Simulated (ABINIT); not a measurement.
# How slowly RPA converges: RbPbCl3 (Pm-3m), part 2 of 2

Aim: the RPA correlation energy of RbPbCl3 (Pm-3m) as bands and response cutoff rise.

ABINIT 10.8.3; LDA and many-body steps on it, plane waves.

So far. Step 2 (Empty states on the mesh, 2×2×2 mesh, 639 bands): On this mesh the gap is 2.013 eV. Step 3 (RPA energy: 2×2×2 mesh, 113 bands, screening to 43.5 eV): Local fields lower ε∞ by 11 %. On a Γ-centred mesh this coarse the value itself is usually too large, while a short band sum pulls it down.

## Step 5: RPA energy: 2×2×2 mesh, 385 bands, screening to 108.8 eV

Level of this step: RPA screening on LDA, plane waves, norm-conserving pseudopotentials (ABINIT).

run.abi

```
acell 3*1.0 Angstrom
rprim 
  5.723076000000 0.000000000000 0.000000000000
  0.000000000000 5.723076000000 0.000000000000
  0.000000000000 0.000000000000 5.723076000000
ntypat 3
znucl 37 82 17
natom 5
typat 1 2 3 3 3
xred 
  0.500000000000 0.500000000000 0.500000000000
  -0.000000000000 -0.000000000000 -0.000000000000
  0.500000000000 -0.000000000000 -0.000000000000
  -0.000000000000 0.500000000000 -0.000000000000
  -0.000000000000 -0.000000000000 0.500000000000
pp_dirpath "pseudos"
pseudos "Rb.upf, Pb.upf, Cl.upf"
ecut 24
ngkpt 2 2 2
nshiftk 1
shiftk 0 0 0
kptopt 1
chksymbreak 0
istwfk *1
occopt 1
irdwfk 1
optdriver 3
nband 385
ecuteps 4
inclvkb 2
awtr 1
symchi 1
gwcalctyp 1
nfreqre 0
nfreqim 8
gwrpacorr 1
indata_prefix "in"
outdata_prefix "out"
tmpdata_prefix "tmp"
```

The run is started by

```console
OMP_NUM_THREADS=1 mpirun -n 4 abinit run.abi > log
```

Numbers of over 12 decimals in the logs are rounded to 6 here.

Log:

```text
.Version 10.8.3 of ABINIT. v10.8.2 released Aug 2026.

 Symmetries : space group Pm -3 m (#221); Bravais cP (primitive cubic)
[... echo of the input left out ...]
== DATASET  1 ==================================================================
-   mpi_nproc: 4, omp_nthreads: 1 (-1 if OMP is not activated)

--- !DatasetInfo
iteration_state: {dtset: 1, }
dimensions: {natom: 5, nkpt: 4, mband: 385, nsppol: 1, nspinor: 1, nspden: 1, mpw: 7123, }
cutoff_energies: {ecut:  24.0, pawecutdg:  -1.0, }
[...]
[... chi0 elements left out ...]
  [... further frequencies ...]

 For q-point:  0.000010 0.000020 0.000030
  dielectric constant =   6.7034
  dielectric constant without local fields =   7.6692

  Average fulfillment of the sum rule on Im[epsilon] for q-point    1 :     94.55  [%]
[... wings left out ...]
  q-point number  2        q = ( 0.500000, 0.000000, 0.000000) [r.l.u.]
--------------------------------------------------------------------------------
[... chi0 elements left out ...]
  [... further frequencies ...]

  Average fulfillment of the sum rule on Im[epsilon] for q-point    2 :    100.38  [%]

 [... 2 further q-points ...]
```

Wall time 2.5 min (4 MPI ranks of Arm Neoverse V2, shared host); peak memory 2.1 GiB.

This step gave:

```yaml
eps_infinity_with_local_fields_on_this_mesh_along_the_program_s_q_direction: 6.703
the_same_without_local_fields: 7.669
plasma_frequency: 17.99 eV
plane_waves_in_the_screening_matrix: 461
rpa_correlation_energy: -46.63 eV
```

## Step 6: RPA energy: 2×2×2 mesh, 581 bands, screening to 144.2 eV

run.abi: that of step 5 with these lines changed.

```diff
@@ -27,4 +27,4 @@
 optdriver 3
-nband 385
-ecuteps 4
+nband 581
+ecuteps 5.3
 inclvkb 2
```

Log:

```text
.Version 10.8.3 of ABINIT. v10.8.2 released Aug 2026.

 Symmetries : space group Pm -3 m (#221); Bravais cP (primitive cubic)
[... echo of the input left out ...]
== DATASET  1 ==================================================================
-   mpi_nproc: 4, omp_nthreads: 1 (-1 if OMP is not activated)

--- !DatasetInfo
iteration_state: {dtset: 1, }
dimensions: {natom: 5, nkpt: 4, mband: 581, nsppol: 1, nspinor: 1, nspden: 1, mpw: 7123, }
cutoff_energies: {ecut:  24.0, pawecutdg:  -1.0, }
[...]
[... chi0 elements left out ...]
  [... further frequencies ...]

 For q-point:  0.000010 0.000020 0.000030
  dielectric constant =   6.7034
  dielectric constant without local fields =   7.6716

  Average fulfillment of the sum rule on Im[epsilon] for q-point    1 :    105.71  [%]
[... wings left out ...]
  q-point number  2        q = ( 0.500000, 0.000000, 0.000000) [r.l.u.]
--------------------------------------------------------------------------------
[... chi0 elements left out ...]
  [... further frequencies ...]

  Average fulfillment of the sum rule on Im[epsilon] for q-point    2 :    110.97  [%]

 [... 2 further q-points ...]
```

Run time: 6.3 min. Hardware: 4 MPI ranks; peak memory 2.9 GiB; 25 min of CPU time.

This step gave:

```yaml
eps_infinity_with_local_fields_on_this_mesh_along_the_program_s_q_direction: 6.703
the_same_without_local_fields: 7.672
plasma_frequency: 17.99 eV
plane_waves_in_the_screening_matrix: 739
rpa_correlation_energy: -54.6617 eV
```

## Step 7: RPA energy: 2×2×2 mesh, 219 bands, screening to 136.1 eV, 4 frequencies

run.abi: that of step 6 with these lines changed.

```diff
@@ -27,4 +27,4 @@
 optdriver 3
-nband 581
-ecuteps 5.3
+nband 219
+ecuteps 5
 inclvkb 2
@@ -34,3 +34,3 @@
 nfreqre 0
-nfreqim 8
+nfreqim 4
 gwrpacorr 1
```

Log:

```text
.Version 10.8.3 of ABINIT. v10.8.2 released Aug 2026.

 Symmetries : space group Pm -3 m (#221); Bravais cP (primitive cubic)
[... echo of the input left out ...]
== DATASET  1 ==================================================================
-   mpi_nproc: 4, omp_nthreads: 1 (-1 if OMP is not activated)

--- !DatasetInfo
iteration_state: {dtset: 1, }
dimensions: {natom: 5, nkpt: 4, mband: 219, nsppol: 1, nspinor: 1, nspden: 1, mpw: 7123, }
cutoff_energies: {ecut:  24.0, pawecutdg:  -1.0, }
[...]
[... chi0 elements left out ...]
  [... further frequencies ...]

 For q-point:  0.000010 0.000020 0.000030
  dielectric constant =   6.6826
  dielectric constant without local fields =   7.6640

  Average fulfillment of the sum rule on Im[epsilon] for q-point    1 :     78.50  [%]
[... wings left out ...]
  q-point number  2        q = ( 0.500000, 0.000000, 0.000000) [r.l.u.]
--------------------------------------------------------------------------------
[... chi0 elements left out ...]
  [... further frequencies ...]

  Average fulfillment of the sum rule on Im[epsilon] for q-point    2 :     85.92  [%]

 [... 2 further q-points ...]
```

The job ended after 83 s (4 MPI ranks; peak memory 1.6 GiB; 5.6 min of CPU time).

This step gave:

* ε∞ with local fields, on this mesh, along the program's q direction: 6.683
* the same without local fields: 7.664
* plasma frequency: 17.99 eV
* plane waves in the screening matrix: 691
* RPA correlation energy: -41.30 eV

## Step 8: The rungs together

Times are wall times on 4 MPI ranks of Arm Neoverse V2, shared host, good to a factor of about two.

```csv
bands,cutoff (eV),plane waves,frequencies,E_c (eV/atom),time
113,43.5,123,8,-4.627,19 s
219,70.7,251,8,-7.242,48 s
385,108.8,461,8,-9.325,2.5 min
581,144.2,739,8,-10.932,6.3 min
219,136.1,691,4,-8.260,83 s
```

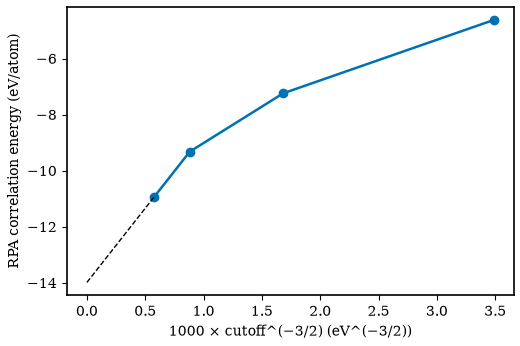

Correlation energy against the cutoff to the power −3/2; dashed, the line to the limit.

## Step 9: Results

```
2×2×2 mesh, 113 bands, screening to 43.5 eV  : -4.627 eV/atom
2×2×2 mesh, 219 bands, screening to 70.7 eV  : -7.242 eV/atom
2×2×2 mesh, 385 bands, screening to 108.8 eV : -9.325 eV/atom
2×2×2 mesh, 581 bands, screening to 144.2 eV : -10.932 eV/atom
limit by the two highest rungs               : -13.99 eV/atom
```

**Reading.** Rows off the diagonal of bands and cutoff are checks and stay out of the ladder. The energy is still falling: −1.607 eV/atom over the last rung. A line in cutoff^(−3/2) puts the limit near -13.99 eV/atom, 28 % beyond the top rung; the pair below gives -11.62, so the estimate is rough. The value holds the valence electrons of these pseudopotentials alone, on one mesh; differences between structures converge far faster than the total.

[Paths, hosts, dates, memory and timing lines, banners, echoed tables and standing remarks are left out of the program output.]

[Logs are printed without paths, hosts, clocks, repeated set-up lines and the standing remarks that a program may print on its own settings, such as how far it seeks lower states.]

[Runs of the session that timed out or met a known fault of the program may be left out.]

[Hosts, paths, dates, database ids (printed as entryN), source tags and the programs' standing remarks are cut or masked in the printed files.]

[G0W0 gaps are taken among the corrected bands and points alone; a level outside them can change the order at an edge.]

[Where the unnamed code stands beside ABINIT at settings called matched, ABINIT's density can come from a denser mesh and the files from another edition; pairs whose starting gaps differed by over 0.03 eV were left out, so agreement reads better than it is.]
